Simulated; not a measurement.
# Pt: Eliashberg function

Pt, cubic, space group Fm3̄m (No. 225); a = 3.971 Å. Computed with PBE: phonons by linear response on 6 × 6 × 6 wavevectors and couplings interpolated to a 24 × 24 × 24 mesh, at the computed lattice constants.

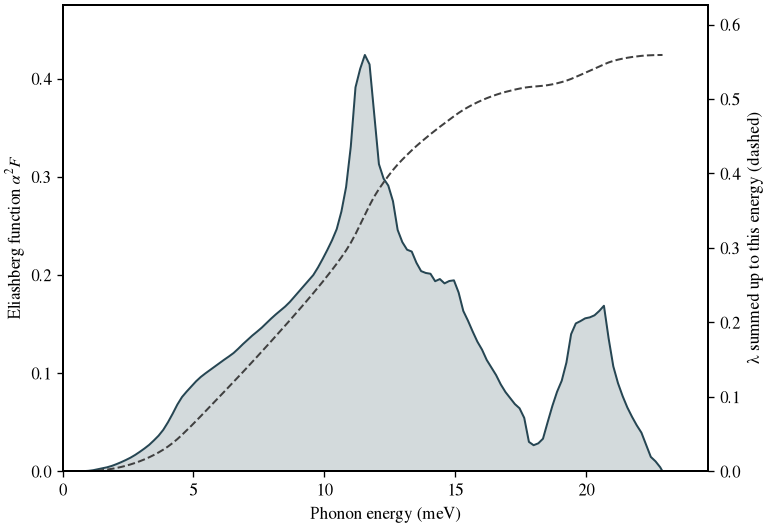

α²F counts the phonons at each energy, weighted by how strongly they scatter electrons at the Fermi level; λ is twice the integral of α²F(ω)/ω. The dashed line ends at λ = 0.56. Phonons under 10.5 meV supply half of it. The logarithmic mean of the phonon energies, weighted by the coupling, is 9.4 meV. With μ* = 0.1 for the Coulomb repulsion the Allen–Dynes formula turns these numbers into a superconducting transition near 2 K, an estimate that depends strongly on λ and μ*. The density of states at the Fermi level is 1.13 per eV, spin and cell.

Spin–orbit coupling is left out; with Pt in the crystal it can change these values noticeably.

Cost of the run (DFPT phonons and electron-phonon coupling, PBE, Pt, 1 atom, k-mesh 18×18×18, cutoff 420 eV, q-mesh 6×6×6, dense mesh 24×24×24): 23 min of wall time on 4 threads of Intel Xeon Platinum 8375C at 2.90GHz (Ice Lake), shared host.
